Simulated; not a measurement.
## I_F (+1) in a 54-atom cell of LiF (Fm-3m)

Aim: the structure, spin and electronic states of I_F in LiF (Fm-3m) with charge +1. The model is a cell of 54 host atoms with 1 F taken out and 1 I put in.

Program: an electronic-structure code. Level of theory: plane-wave PAW DFT, PBEsol and HSE06; relaxation and single points of a defect supercell at fixed charge in a uniform background. Results are calculated unless marked as measured.

## Step 1: The starting structure

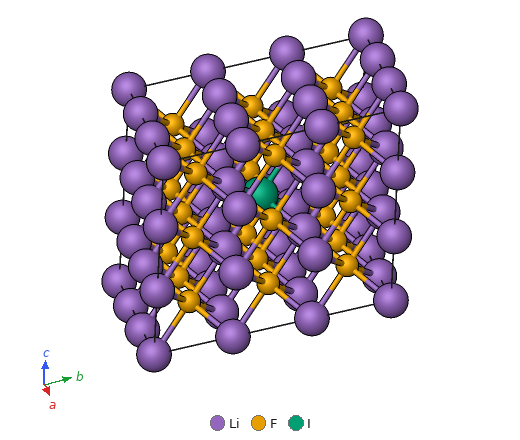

The starting structure, seen slightly off an axis (lithium purple, fluorine orange, iodine teal). Bonds to atoms that aren't drawn are left out. Some periodic images of atoms are drawn too.

The cell holds 54 atoms: 27 Li, 26 F and 1 I. Cell: a = 8.499 Å, b = 8.499 Å, c = 8.499 Å, α = 60.0°, β = 60.0°, γ = 60.0°. It derives from LiF (space group Fm-3m). Nearest the centre at fractional (0.500, 0.500, 0.500): I28 at 0.00 Å, Li29 at 2.00 Å, Li35 at 2.00 Å, Li51 at 2.00 Å, Li47 at 2.00 Å, Li45 at 2.00 Å, Li33 at 2.00 Å, F12 at 2.83 Å. The cell carries charge +1.

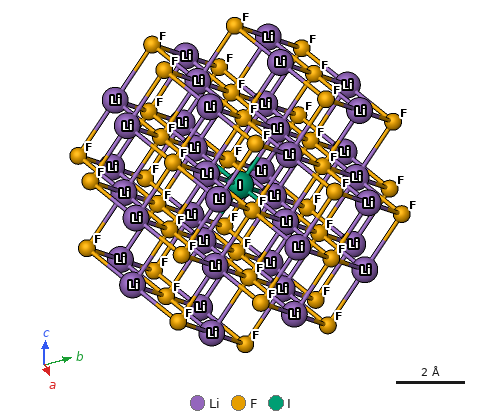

The atoms within 5 Å of the centre.

As a file:

```xyz
54
Lattice="0.0000 6.0099 6.0099 6.0099 0.0000 6.0099 6.0099 6.0099 0.0000" Properties=species:S:1:pos:R:3 pbc="T T T"
Li    0.0000    0.0000    0.0000
F     2.0033    2.0033    2.0033
Li    2.0033    2.0033    0.0000
F     4.0066    4.0066    2.0033
Li    4.0066    4.0066    0.0000
F     6.0099    6.0099    2.0033
Li    2.0033    0.0000    2.0033
F     4.0066    2.0033    4.0066
Li    4.0066    2.0033    2.0033
F     6.0099    4.0066    4.0066
Li    6.0099    4.0066    2.0033
F     8.0132    6.0099    4.0066
Li    4.0066    0.0000    4.0066
F     6.0099    2.0033    6.0099
Li    6.0099    2.0033    4.0066
F     8.0132    4.0066    6.0099
Li    8.0132    4.0066    4.0066
F    10.0165    6.0099    6.0099
Li    0.0000    2.0033    2.0033
F     2.0033    4.0066    4.0066
Li    2.0033    4.0066    2.0033
F     4.0066    6.0099    4.0066
Li    4.0066    6.0099    2.0033
F     6.0099    8.0132    4.0066
Li    2.0033    2.0033    4.0066
F     4.0066    4.0066    6.0099
Li    4.0066    4.0066    4.0066
I     6.0099    6.0099    6.0099
Li    6.0099    6.0099    4.0066
F     8.0132    8.0132    6.0099
Li    4.0066    2.0033    6.0099
F     6.0099    4.0066    8.0132
Li    6.0099    4.0066    6.0099
F     8.0132    6.0099    8.0132
Li    8.0132    6.0099    6.0099
F    10.0165    8.0132    8.0132
Li    0.0000    4.0066    4.0066
F     2.0033    6.0099    6.0099
Li    2.0033    6.0099    4.0066
F     4.0066    8.0132    6.0099
Li    4.0066    8.0132    4.0066
F     6.0099   10.0165    6.0099
Li    2.0033    4.0066    6.0099
F     4.0066    6.0099    8.0132
Li    4.0066    6.0099    6.0099
F     6.0099    8.0132    8.0132
Li    6.0099    8.0132    6.0099
F     8.0132   10.0165    8.0132
Li    4.0066    4.0066    8.0132
F     6.0099    6.0099   10.0165
Li    6.0099    6.0099    8.0132
F     8.0132    8.0132   10.0165
Li    8.0132    8.0132    8.0132
F    10.0165   10.0165   10.0165
```

Known beforehand: the electronic dielectric constant, 2.09, and the static one, 9.46, from a response run on this crystal (DFPT, PBEsol) at that run's own cell.

The cell's shortest repeat is 8.5 Å.

Spin is on, and the cell's moment is fixed at 1 μB.

## Step 2: Relaxing the atoms, PBEsol

Each atom starts 0.05 Å or so off its site in a random direction: a symmetric start keeps its symmetry, and would miss off-centre moves and Jahn–Teller distortions. Forces are taken at one point at (¼, ¼, ¼). The cell holds 1 electron fewer than the neutral one, with a uniform background that keeps it neutral on the whole. The electron count is odd, so at least one spin is unpaired; this run locks the moment at 1 μB.

The input, qp1_M1.relax/input.yaml:

```yaml
crystal:
  lattice:
    - [0.0, 2.00329385, 2.00329385]
    - [2.00329385, 0.0, 2.00329385]
    - [2.00329385, 2.00329385, 0.0]
  atoms:
    - { symbol: Li, position: [0.0, 0.0, 0.0] }
    - { symbol: F, position: [0.5, 0.5, 0.5] }
  supercell: [3, 3, 3]
  defects: [{ substitution: { at: 27, symbol: I } }]
total_charge: 1
basis:
  ecutwfc: 420
  xc_grid: 2
hamiltonian:
  xc: pbesol
  pseudopotentials: { kind: paw, paw: { folder: soft_1 }, xc_functional: pbe }
kpoints:
  mp_grid: { grid: [1, 1, 1], shift: [0.25, 0.25, 0.25] }
magnetization:
  spin_polarized: true
  initial_magnetization: 1
  spin_locking: { lock_magnetization: hard }
scf:
  occupations: { method: fixed }
  max_iter: 60
output:
  forces: true
  charged_corrections:
    epsilon: 2.09
    static_epsilon: 9.46
    defect_position: [0.5, 0.5, 0.5]
relax:
  f_tol: 0.02
  max_steps: 60
  random_displacement: { amplitude: 0.05, seed: 5049 }
checkpoint:
  write: "../qp1_M1.relax.run"
  compress: false
  write_wavefunctions: true
  write_every: 100000
```

Command:

```
dft run input.yaml --threads 4 --pin off --max-ram 14131MiB --backend cpu --events-out ev --progress --plain --runs-dir out
```

Numbers of over 12 decimals in the logs are rounded to 6 here.

Output:

```text
[... repeated set-up lines and file paths are left out, and long positions are rounded to six places ...]
Engine: dft, aarch64-unknown-linux-gnu
Pseudopotentials: kind: paw
Pseudopotential: Li, paw, valence charge 3, recommended cutoff 420 eV (normal), soft_1/Li.paw
Pseudopotential: F, paw, valence charge 7, recommended cutoff 420 eV (normal), soft_1/F.paw
Pseudopotential: I, paw, valence charge 17, recommended cutoff 420 eV (normal), soft_1/I.paw
Functional definition: PBEsol
  exchange = pbesol_x
  correlation = pbesol_c
Crystal: 54 atoms, lattice volume = 434.138 Å³
Basis set: ecut = 420 eV, 8441 PW (Γ), exchange–correlation on 120×120×120 points (8 copies of the dense FFT grid, shifted against one another)
Bands: 194, of which v1, the nominal top of the filled ones, is band 140 counted from 1 (139 counted from 0)
Symmetry: 1 space group operations
k-points: 1
Non-local potential: Li, projectors of the file, l = 0: 3, l = 1: 2, l = 2: 1
Non-local potential: F, projectors of the file, l = 0: 2, l = 1: 2, l = 2: 1
Non-local potential: I, projectors of the file, l = 0: 2, l = 1: 2, l = 2: 2, l = 3: 1
PAW form: soft (Blöchl's): semilocal exchange-correlation on the pseudo side does not see the compensation charge
PAW frozen core: F, regenerated for the run's functional, and the local potential with it (the file was generated under x = pbe(κ = 0.804, μ = 0.219515), c = pbe(β = 0.066725))
PAW frozen core: I, regenerated for the run's functional, and the local potential with it (the file was generated under x = pbe(κ = 0.804, μ = 0.219515), c = pbe(β = 0.066725))
PAW one-centre angular grid: Li, 110 points (default); XC on 64 Gauss nodes
PAW one-centre angular grid: F, 110 points (default); XC on 64 Gauss nodes
PAW one-centre angular grid: I, 590 points (default); XC on 64 Gauss nodes
Initial density: superposition of atomic densities (chi_scale 0.1, normalization cell, long waves kept (reshape's long-wave potential 0.97 eV rms))
Starting moments: Σ|m| = 1 μB on 54 of 54 sites
Initial wavefunctions: pseudopotential atomic-orbital guess
Functional: x = pbesol(κ = 0.804, μ = 0.123457), c = pbesol(β = 0.046)
SCF iter   1: F=—  HF=-33813.977507 eV  |F-HF|=—  |Δ(HF+E_count)|=         —  Δρ=4.76e-2 (↑4.05e-2 ↓4.76e-2)  dr2=4.89e1  dr2_m=2.69e-1  M=1.000 μB ∫|m|=1.027 μB  β_m=0.30  ethr=3.10e-3  ⟨swp⟩=6.0  Hψ=1334  notcnv=0  defer=104
preconditioner: auto → Resta (q_TF=auto, 2.534 Å⁻¹)  ε∞=3.0  [insulator: Δε(μ)=0.035 eV  Ē_g=18.588 eV  n_scr=112 (ndim 8)  ℏωp=26.1 eV  f_vac=0.000  ε∞_Penn≈3.0]
spin=Collinear: Resta preconditioning applied to the charge; magnetization (m = ρ↑ − ρ↓) channel mixes plain (no charge-response kernel on spin).
SCF iter   2: F=—  HF=-33805.396723 eV  |F-HF|=—  |Δ(HF+E_count)|=    8.58e0  Δρ=3.36e-2 (↑2.51e-2 ↓3.36e-2)  dr2=2.20e1  dr2_m=3.53e-1  M=1.000 μB ∫|m|=1.048 μB  β_m=0.51  ethr=3.10e-3  ⟨swp⟩=5.0  Hψ=707  notcnv=0  defer=102
[...]
SCF iter   8: F=—  HF=-33801.041094 eV  |F-HF|=—  |Δ(HF+E_count)|=   6.73e-3  Δρ=1.18e-2 (↑1.22e-3 ↓1.18e-2)  dr2=6.50e-1  dr2_m=1.29e-1  M=1.000 μB ∫|m|=1.088 μB  β_m=0.41  ethr=1.14e-4  ⟨swp⟩=2.5  Hψ=412  notcnv=0  defer=105
SCF iter   9: F=—  HF=-33801.012949 eV  |F-HF|=—  |Δ(HF+E_count)|=   2.81e-2  Δρ=8.06e-3 (↑8.55e-4 ↓8.06e-3)  dr2=2.97e-1  dr2_m=6.15e-2  M=1.000 μB ∫|m|=1.067 μB  β_m=0.35  ethr=1.14e-4  ⟨swp⟩=2.0  Hψ=385  notcnv=0  defer=104
SCF iter  10: F=—  HF=-33801.012693 eV  |F-HF|=—  |Δ(HF+E_count)|=   2.56e-4  Δρ=7.19e-3 (↑7.39e-4 ↓7.19e-3)  dr2=2.36e-1  dr2_m=4.91e-2  M=1.000 μB ∫|m|=1.077 μB  β_m=0.26  ethr=1.07e-4  ⟨swp⟩=1.5  Hψ=294  notcnv=0  defer=102
[...]
SCF iter  51: F=-33800.633789 eV  HF=-33801.005425 eV  |F-HF|=3.72e-1  |Δ(HF+E_count)|=   5.04e-4  Δρ=1.15e-2 (↑3.00e-5 ↓1.15e-2)  dr2=5.94e-1  dr2_m=1.31e-1  M=1.000 μB ∫|m|=1.084 μB  β_m=0.22  ethr=1.08e-6  ⟨swp⟩=1.0  Hψ=288  notcnv=0  defer=104  recentre
SCF iter  52: F=-33800.880091 eV  HF=-33801.005152 eV  |F-HF|=1.25e-1  |Δ(HF+E_count)|=   2.73e-4  Δρ=6.86e-3 (↑2.42e-5 ↓6.86e-3)  dr2=2.08e-1  dr2_m=4.66e-2  M=1.000 μB ∫|m|=1.064 μB  β_m=0.22  ethr=1.08e-6  ⟨swp⟩=1.0  Hψ=288  notcnv=0  defer=103  recentre
SCF iter  53: F=-33800.998598 eV  HF=-33801.004943 eV  |F-HF|=6.35e-3  |Δ(HF+E_count)|=   2.09e-4  Δρ=1.62e-3 (↑1.97e-5 ↓1.62e-3)  dr2=1.13e-2  dr2_m=2.63e-3  M=1.000 μB ∫|m|=1.056 μB  β_m=0.15  ethr=1.08e-6  ⟨swp⟩=1.0  Hψ=288  notcnv=0  defer=102
SCF iter  54: F=-33801.003237 eV  HF=-33801.004948 eV  |F-HF|=1.71e-3  |Δ(HF+E_count)|=   4.64e-6  Δρ=8.58e-4 (↑1.80e-5 ↓8.58e-4)  dr2=3.15e-3  dr2_m=7.40e-4  M=1.000 μB ∫|m|=1.056 μB  β_m=0.09  ethr=1.08e-6  ⟨swp⟩=1.0  Hψ=288  notcnv=0  defer=102
SCF iter  55: F=-33801.004124 eV  HF=-33801.004975 eV  |F-HF|=8.50e-4  |Δ(HF+E_count)|=   2.73e-5  Δρ=6.10e-4 (↑1.35e-5 ↓6.10e-4)  dr2=1.58e-3  dr2_m=3.76e-4  M=1.000 μB ∫|m|=1.056 μB  β_m=0.07  ethr=1.08e-6  ⟨swp⟩=1.0  Hψ=288  notcnv=0  defer=102
SCF iter  56: F=-33801.004191 eV  HF=-33801.004981 eV  |F-HF|=7.90e-4  |Δ(HF+E_count)|=   6.25e-6  Δρ=5.81e-4 (↑1.14e-5 ↓5.81e-4)  dr2=1.45e-3  dr2_m=3.43e-4  M=1.000 μB ∫|m|=1.056 μB  β_m=0.04  ethr=5.67e-7  ⟨swp⟩=1.0  Hψ=288  notcnv=0  defer=102
SCF iter  57: F=-33801.003991 eV  HF=-33801.004988 eV  |F-HF|=9.98e-4  |Δ(HF+E_count)|=   7.22e-6  Δρ=6.19e-4 (↑1.03e-5 ↓6.19e-4)  dr2=1.68e-3  dr2_m=3.87e-4  M=1.000 μB ∫|m|=1.056 μB  β_m=0.03  ethr=5.18e-7  ⟨swp⟩=1.0  Hψ=288  notcnv=0  defer=102
SCF iter  58: F=-33801.003696 eV  HF=-33801.004993 eV  |F-HF|=1.30e-3  |Δ(HF+E_count)|=   4.82e-6  Δρ=6.87e-4 (↑9.48e-6 ↓6.87e-4)  dr2=2.11e-3  dr2_m=4.75e-4  M=1.000 μB ∫|m|=1.056 μB  β_m=0.52  ethr=5.18e-7  ⟨swp⟩=1.0  Hψ=684  notcnv=0
SCF iter  59: F=-33800.997518 eV  HF=-33801.004987 eV  |F-HF|=7.47e-3  |Δ(HF+E_count)|=   6.48e-6  Δρ=1.68e-3 (↑1.28e-5 ↓1.68e-3)  dr2=1.24e-2  dr2_m=2.82e-3  M=1.000 μB ∫|m|=1.057 μB  β_m=0.15  ethr=5.18e-7  ⟨swp⟩=1.0  Hψ=684  notcnv=0  recentre
SCF iter  60: F=-33800.915648 eV  HF=-33801.005633 eV  |F-HF|=9.00e-2  |Δ(HF+E_count)|=   6.46e-4  Δρ=5.74e-3 (↑4.33e-5 ↓5.74e-3)  dr2=1.46e-1  dr2_m=3.26e-2  M=1.000 μB ∫|m|=1.066 μB  β_m=0.38  ethr=5.18e-7  ⟨swp⟩=1.0  Hψ=685  notcnv=0  recentre
Error: did not converge after 60 iterations: dr2 = 1.46e-1 (threshold 1.00e-5), under the density mixer `msr1`, which `scf.mixing.algorithm: auto` chose by the deck's other keys (a typed `msr1` with `scf.mixing.negative_modes: turned` turns such directions [...]
```

Wall time 41 s (4 threads of Arm Neoverse V1, shared host); peak memory 1.1 GiB.

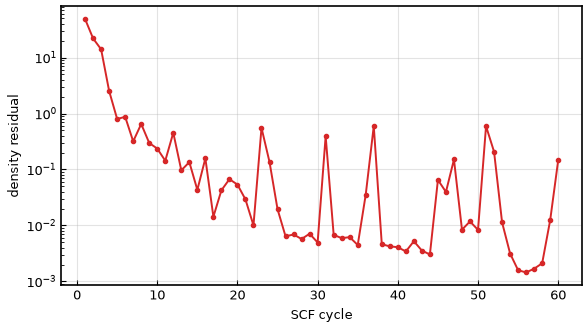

Residual by cycle in this run.

No converged result was reached; the numbers in the log don't describe the system.

After 60 cycles the residual stands at 0.15, against 0.39 at cycle 31 and a least value of 0.0014. The cap of 60 cycles in the input ended the loop.

The program's message: “Error: did not converge after 60 iterations: dr2 = 1.46e-1 (threshold 1.00e-5), under the density mixer `msr1`, which `scf.mixing.algorithm: auto` chose by the deck's other keys (a typed `msr1` with ` …”

[end of part 1 of 3]

[Logs are printed without paths, hosts, clocks, repeated set-up lines and the standing remarks that a program may print on its own settings, such as how far it seeks lower states.]

[Hosts, paths, dates, database ids (printed as entryN), source tags and the programs' standing remarks are cut or masked in the printed files.]

[A defect's name tells the site on which it was built; relaxed atoms can leave that site.]

[For some hosts the program warned that the k-mesh of the response run may be too coarse for force constants and the static dielectric constant; such warnings are not shown here.]
